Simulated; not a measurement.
# The band structure of SiO₂

A single layer of SiO₂ with a hexagonal cell, 1.8 Å from its lowest to its highest nuclei, a = 2.698 Å in the plane. The bands below were computed with PBE (a plane-wave cutoff of 420 eV and 11 × 11 × 1 k-points). Zero is the top of the valence band.

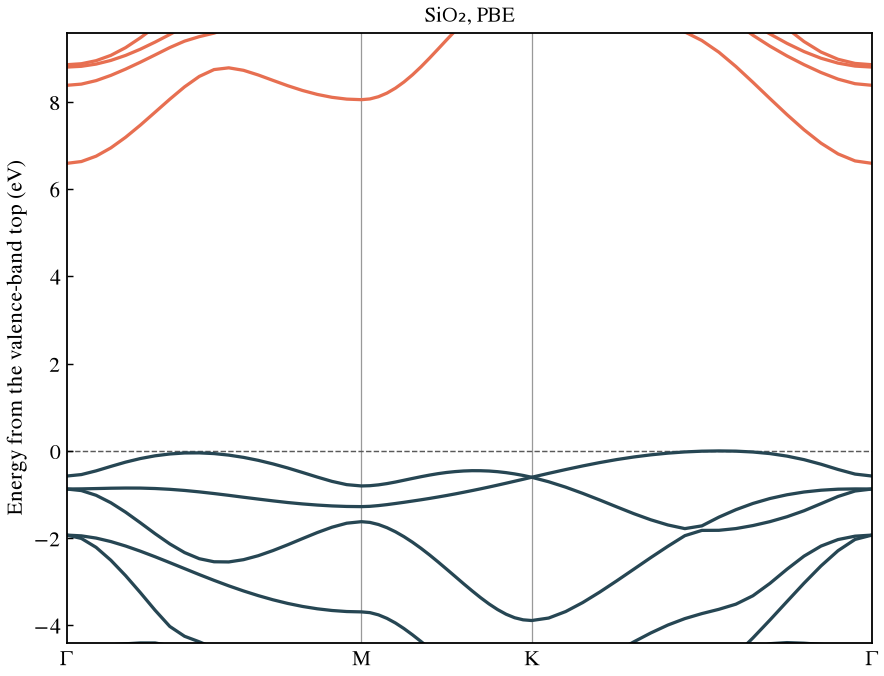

Along this path the valence-band top lies between Γ and K (about 45 % of the way from Γ) and the conduction-band bottom at Γ. The gap between them is 6.59 eV and indirect; the smallest vertical gap is 7.17 eV, at Γ. Gaps from PBE tend to fall short of measured ones, often by a third or more.

```
point  highest filled (eV)  lowest empty (eV)  difference (eV)
    Γ                −0.58               6.59             7.17
    M                −0.80               8.05             8.86
    K                −0.60              10.57            11.18
```

Some of these levels lie outside the frame of the plot.

Run time: 2.8 s on 4 threads of Intel Xeon Platinum 8375C at 2.90GHz (Ice Lake), shared host (SCF and bands, PBE, SiO2, 3 atoms, k-mesh 11×11×1, cutoff 420 eV).
